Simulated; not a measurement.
## Run report: CH9NSi, geometry relaxation (part 1 of 2)

The run: geometry relaxation of CH9NSi. Method and program: RKS PBE0-D4/def2-TZVP.

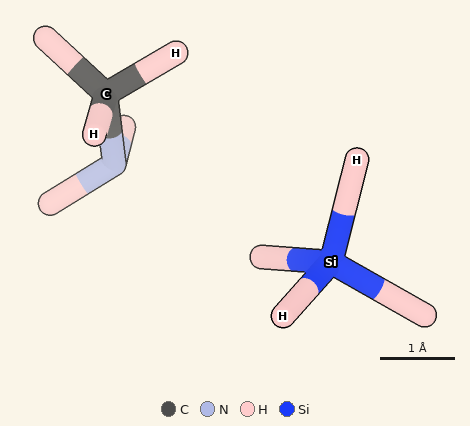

*The structure as given in the input (stick view, seen at a tilt).*

The input
```yaml
crystal:
  periodic: [false, false, false]
  atoms:
    - {symbol: C, position_ang: [-0.682093, -0.133854, -1.541875]}
    - {symbol: N, position_ang: [0.771520, -0.034621, -1.567025]}
    - {symbol: H, position_ang: [-1.193564, -0.248719, -2.531597]}
    - {symbol: H, position_ang: [-1.109812, 0.767443, -1.055292]}
    - {symbol: H, position_ang: [-0.988574, -1.000091, -0.917211]}
    - {symbol: H, position_ang: [1.065919, 0.754496, -2.155645]}
    - {symbol: H, position_ang: [1.180369, -0.872826, -1.998596]}
    - {symbol: Si, position_ang: [0.200871, 0.153867, 2.344176]}
    - {symbol: H, position_ang: [-1.080955, 0.925376, 2.177373]}
    - {symbol: H, position_ang: [1.025212, 0.816155, 3.415129]}
    - {symbol: H, position_ang: [0.947815, 0.116396, 1.039735]}
    - {symbol: H, position_ang: [-0.136909, -1.243522, 2.790728]}
basis:
  gaussian: {orbitals: def2-TZVP}
hamiltonian: {xc: pbe0, dispersion: d4}
relax: {f_tol: 0.005, max_steps: 200}
```

Launch command:
```bash
dft run in.yaml --threads 4 --pin off --events-out ev --progress --plain --max-ram 9574MiB
```

Log
```
Functional definition: PBE0
  name "PBE0"
  cite "Adamo & Barone, J. Chem. Phys. 110, 6158 (1999) doi:10.1063/1.478522"
  cite "Perdew, Burke & Ernzerhof, Phys. Rev. Lett. 77, 3865 (1996) doi:10.1103/PhysRevLett.77.3865"
  parent pbe
  parameter a = 0.25
  parameter kappa = 0.804
  parameter beta = 0.06672455060314922
  exchange = (1 - a)*pbe_x(kappa = kappa, mu = beta*pi^2/3) + a*exact_x
  correlation = pbe_c(beta = beta)
999 factors; their error is unknown
mean field evaluation 1: about -10538.9278 eV, gradient 5.5e1 eV
mean field evaluation 2: about -10534.1184 eV, gradient 7.1e1 eV
mean field evaluation 4: about -10545.2299 eV, gradient 3.1e0 eV
mean field evaluation 8: about -10545.2741 eV, gradient 4.0e-2 eV
mean field -10545.27414633 eV, -387.5316770340 hartree, gradient 1.2e-5 eV, S^2 0.000000; 0 other end points of the search recorded, 0 dependent functions left out
the calculation of the forces begins
reference -10545.27418237 eV, -387.5316783585 hartree; 18, 18 occupied and 135, 135 virtual orbitals, 999 factors
relax step   1: F+E_penalty+E_count = -10545.39638973 eV  Δ(F+E_penalty+E_count) = +0.000e0 eV  max|allowed force component| = 7.498e-1 eV/Å  Δτ_max = 0.0000 Å  (25 SCF iters, accepted)
these checks for a lower state are left out or cut short: starts, cluster_reference, orbital_swaps, neighbouring_geometries, increment
999 factors; their error is unknown
mean field evaluation 16: about -10545.2656 eV, gradient 3.2e0 eV
mean field -10545.32459703 eV, -387.5335310630 hartree, gradient 2.1e-5 eV, S^2 0.000000; 0 other end points of the search recorded, 0 dependent functions left out
[... from here on the field's lines of each further geometry are left out, up to the last ...]
relax step   2: F+E_penalty+E_count = -10545.44116464 eV  Δ(F+E_penalty+E_count) = -4.477e-2 eV  max|allowed force component| = 2.626e-1 eV/Å  Δτ_max = 0.1275 Å  (29 SCF iters, accepted)
relax step   3: F+E_penalty+E_count = -10545.44517649 eV  Δ(F+E_penalty+E_count) = -4.012e-3 eV  max|allowed force component| = 4.887e-2 eV/Å  Δτ_max = 0.0162 Å  (30 SCF iters, accepted)
relax step   4: F+E_penalty+E_count = -10545.44552778 eV  Δ(F+E_penalty+E_count) = -3.513e-4 eV  max|allowed force component| = 2.095e-2 eV/Å  Δτ_max = 0.0188 Å  (29 SCF iters, accepted)
relax step   5: F+E_penalty+E_count = -10545.44595344 eV  Δ(F+E_penalty+E_count) = -4.257e-4 eV  max|allowed force component| = 4.630e-2 eV/Å  Δτ_max = 0.0719 Å  (28 SCF iters, accepted)
relax step   6: F+E_penalty+E_count = -10545.44613034 eV  Δ(F+E_penalty+E_count) = -1.769e-4 eV  max|allowed force component| = 3.174e-2 eV/Å  Δτ_max = 0.0099 Å  (29 SCF iters, accepted)
relax step   7: F+E_penalty+E_count = -10545.44647418 eV  Δ(F+E_penalty+E_count) = -3.438e-4 eV  max|allowed force component| = 1.404e-2 eV/Å  Δτ_max = 0.0254 Å  (28 SCF iters, accepted)
relax step   8: F+E_penalty+E_count = -10545.44688030 eV  Δ(F+E_penalty+E_count) = -4.061e-4 eV  max|allowed force component| = 7.644e-2 eV/Å  Δτ_max = 0.1152 Å  (27 SCF iters, accepted)
relax step   9: F+E_penalty+E_count = -10545.44747860 eV  Δ(F+E_penalty+E_count) = -5.983e-4 eV  max|allowed force component| = 3.470e-2 eV/Å  Δτ_max = 0.0359 Å  (29 SCF iters, accepted)
relax step  10: F+E_penalty+E_count = -10545.44812051 eV  Δ(F+E_penalty+E_count) = -6.419e-4 eV  max|allowed force component| = 2.100e-2 eV/Å  Δτ_max = 0.0488 Å  (28 SCF iters, accepted)
relax step  11: F+E_penalty+E_count = -10545.44599401 eV  Δ(F+E_penalty+E_count) = +2.126e-3 eV  max|allowed force component| = 2.119e-1 eV/Å  Δτ_max = 0.1965 Å  (27 SCF iters, rejected (line search))
relax step  12: F+E_penalty+E_count = -10545.41925181 eV  Δ(F+E_penalty+E_count) = +2.887e-2 eV  max|allowed force component| = 5.544e-1 eV/Å  Δτ_max = 0.0457 Å  (28 SCF iters, rejected (line search))
relax step  13: F+E_penalty+E_count = -10545.44844601 eV  Δ(F+E_penalty+E_count) = -3.255e-4 eV  max|allowed force component| = 8.613e-3 eV/Å  Δτ_max = 0.0222 Å  (29 SCF iters, accepted)
relax step  14: F+E_penalty+E_count = -10545.44937604 eV  Δ(F+E_penalty+E_count) = -9.300e-4 eV  max|allowed force component| = 3.047e-2 eV/Å  Δτ_max = 0.0973 Å  (27 SCF iters, accepted)
relax step  15: F+E_penalty+E_count = -10545.44835059 eV  Δ(F+E_penalty+E_count) = +1.025e-3 eV  max|allowed force component| = 1.828e-1 eV/Å  Δτ_max = 0.1484 Å  (27 SCF iters, rejected (line search))
relax step  16: F+E_penalty+E_count = -10545.45021407 eV  Δ(F+E_penalty+E_count) = -8.380e-4 eV  max|allowed force component| = 3.296e-2 eV/Å  Δτ_max = 0.0723 Å  (28 SCF iters, accepted)
relax step  17: F+E_penalty+E_count = -10545.45098056 eV  Δ(F+E_penalty+E_count) = -7.665e-4 eV  max|allowed force component| = 4.414e-2 eV/Å  Δτ_max = 0.0732 Å  (27 SCF iters, accepted)
relax step  18: F+E_penalty+E_count = -10545.45165407 eV  Δ(F+E_penalty+E_count) = -6.735e-4 eV  max|allowed force component| = 9.881e-2 eV/Å  Δτ_max = 0.1098 Å  (27 SCF iters, accepted)
relax step  19: F+E_penalty+E_count = -10545.45233771 eV  Δ(F+E_penalty+E_count) = -6.836e-4 eV  max|allowed force component| = 8.458e-2 eV/Å  Δτ_max = 0.0234 Å  (29 SCF iters, accepted)
relax step  20: F+E_penalty+E_count = -10545.45404060 eV  Δ(F+E_penalty+E_count) = -1.703e-3 eV  max|allowed force component| = 4.349e-2 eV/Å  Δτ_max = 0.0763 Å  (28 SCF iters, accepted)
relax step  21: F+E_penalty+E_count = -10545.45684301 eV  Δ(F+E_penalty+E_count) = -2.802e-3 eV  max|allowed force component| = 1.985e-1 eV/Å  Δτ_max = 0.1954 Å  (27 SCF iters, accepted)
relax step  22: F+E_penalty+E_count = -10545.46098948 eV  Δ(F+E_penalty+E_count) = -4.146e-3 eV  max|allowed force component| = 1.911e-1 eV/Å  Δτ_max = 0.0648 Å  (28 SCF iters, accepted)
relax step  23: F+E_penalty+E_count = -10545.47985464 eV  Δ(F+E_penalty+E_count) = -1.887e-2 eV  max|allowed force component| = 2.713e-1 eV/Å  Δτ_max = 0.1951 Å  (29 SCF iters, accepted)
relax step  24: F+E_penalty+E_count = -10545.49944752 eV  Δ(F+E_penalty+E_count) = -1.959e-2 eV  max|allowed force component| = 4.886e-1 eV/Å  Δτ_max = 0.1951 Å  (28 SCF iters, accepted)
relax step  25: F+E_penalty+E_count = -10545.53757627 eV  Δ(F+E_penalty+E_count) = -3.813e-2 eV  max|allowed force component| = 4.731e-1 eV/Å  Δτ_max = 0.1918 Å  (28 SCF iters, accepted)
relax step  26: F+E_penalty+E_count = -10545.56123158 eV  Δ(F+E_penalty+E_count) = -2.366e-2 eV  max|allowed force component| = 3.379e-1 eV/Å  Δτ_max = 0.1957 Å  (28 SCF iters, accepted)
relax step  27: F+E_penalty+E_count = -10545.57063106 eV  Δ(F+E_penalty+E_count) = -9.399e-3 eV  max|allowed force component| = 2.564e-1 eV/Å  Δτ_max = 0.1333 Å  (28 SCF iters, accepted)
relax step  28: F+E_penalty+E_count = -10545.57014307 eV  Δ(F+E_penalty+E_count) = +4.880e-4 eV  max|allowed force component| = 3.428e-1 eV/Å  Δτ_max = 0.0466 Å  (28 SCF iters, rejected (line search))
relax step  29: F+E_penalty+E_count = -10545.57570881 eV  Δ(F+E_penalty+E_count) = -5.078e-3 eV  max|allowed force component| = 3.815e-2 eV/Å  Δτ_max = 0.0232 Å  (29 SCF iters, accepted)
relax step  30: F+E_penalty+E_count = -10545.57594924 eV  Δ(F+E_penalty+E_count) = -2.404e-4 eV  max|allowed force component| = 1.447e-2 eV/Å  Δτ_max = 0.0106 Å  (30 SCF iters, accepted)
relax step  31: F+E_penalty+E_count = -10545.57597450 eV  Δ(F+E_penalty+E_count) = -2.526e-5 eV  max|allowed force component| = 7.340e-3 eV/Å  Δτ_max = 0.0050 Å  (30 SCF iters, accepted)
relax step  32: F+E_penalty+E_count = -10545.57599033 eV  Δ(F+E_penalty+E_count) = -1.583e-5 eV  max|allowed force component| = 5.567e-3 eV/Å  Δτ_max = 0.0052 Å  (30 SCF iters, accepted)
relax step  33: F+E_penalty+E_count = -10545.57600986 eV  Δ(F+E_penalty+E_count) = -1.954e-5 eV  max|allowed force component| = 1.106e-2 eV/Å  Δτ_max = 0.0102 Å  (29 SCF iters, accepted)
relax step  34: F+E_penalty+E_count = -10545.57603009 eV  Δ(F+E_penalty+E_count) = -2.023e-5 eV  max|allowed force component| = 1.178e-2 eV/Å  Δτ_max = 0.0098 Å  (29 SCF iters, accepted)
relax step  35: F+E_penalty+E_count = -10545.57605372 eV  Δ(F+E_penalty+E_count) = -2.363e-5 eV  max|allowed force component| = 8.414e-3 eV/Å  Δτ_max = 0.0169 Å  (29 SCF iters, accepted)
relax step  36: F+E_penalty+E_count = -10545.57607204 eV  Δ(F+E_penalty+E_count) = -1.832e-5 eV  max|allowed force component| = 8.631e-3 eV/Å  Δτ_max = 0.0146 Å  (29 SCF iters, accepted)
relax step  37: F+E_penalty+E_count = -10545.57608536 eV  Δ(F+E_penalty+E_count) = -1.332e-5 eV  max|allowed force component| = 6.220e-3 eV/Å  Δτ_max = 0.0075 Å  (30 SCF iters, accepted)
the calculation of the forces begins
reference -10545.42947898 eV, -387.5373854036 hartree; 18, 18 occupied and 135, 135 virtual orbitals, 999 factors
relax step  38: F+E_penalty+E_count = -10545.57608997 eV  Δ(F+E_penalty+E_count) = -4.602e-6 eV  max|allowed force component| = 2.731e-3 eV/Å  Δτ_max = 0.0045 Å  (30 SCF iters, accepted)
999 factors; their error is unknown
mean field evaluation 288: about -10545.4293 eV, gradient 3.8e-1 eV
```

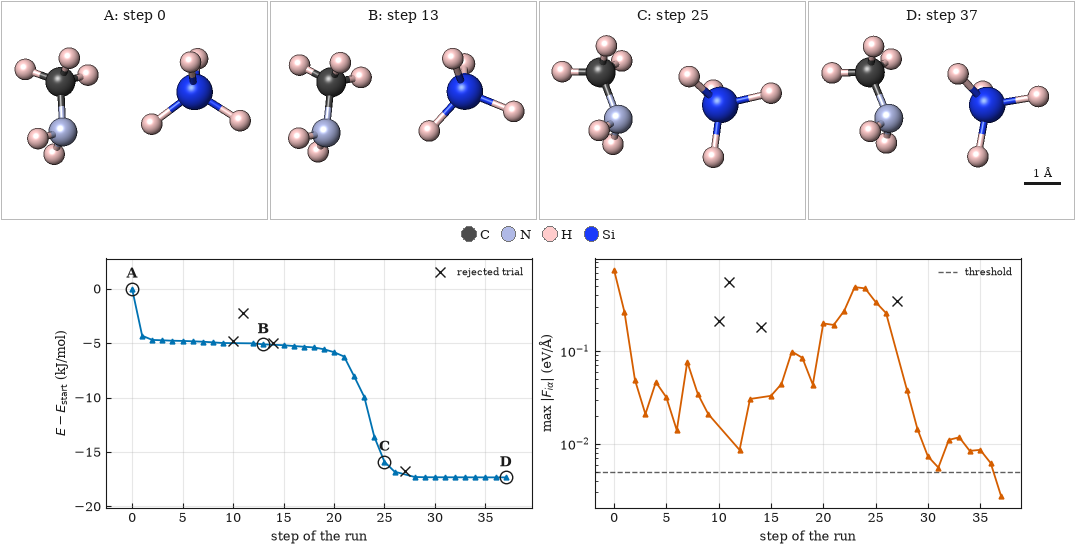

*Frames of the relaxation (ball-and-stick view, seen at a tilt) above the curves, on which the letters mark them (the first geometry is step 0 here and step 1 in the log).*

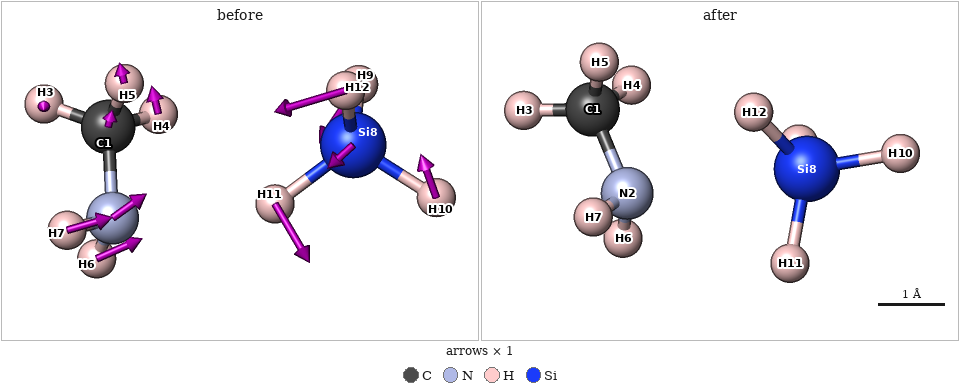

*Before (left) and after (right) the relaxation, at one scale (ball-and-stick view, seen at a tilt). The pink arrows give the displacements, at true length.*

The atom that moves furthest after the best rigid fit is H12 (1.25 Å). By element the largest moves are H 1.25 Å, N 0.65 Å, Si 0.56 Å, C 0.28 Å. Among the contacts that change: C1–H3 1.120 → 1.098 Å, Si8–H12 1.505 → 1.484 Å, Si8–H11 1.504 → 1.483 Å, C1–H4 1.110 → 1.092 Å. Among the angles that change: H10–Si8–H11 110.9° → 106.5°, H9–Si8–H12 108.5° → 112.1°, H9–Si8–H11 109.9° → 112.5°. After 37 geometry steps the energy has fallen by 17.3 kJ/mol. The largest force component goes from 0.75 to 0.0027 eV/Å. The line search rejected the trial steps at points 10, 11, 14, 27 (counted from 0) and went back. (Atoms are counted from 1 in the order of the input.)

Run time: the PBE0-D4/def2-TZVP relaxation behind this (12 atoms in its input) took 47 s of wall time on 4 threads of Arm Neoverse V2. The host was shared, so the time is rough. The program was a development build.
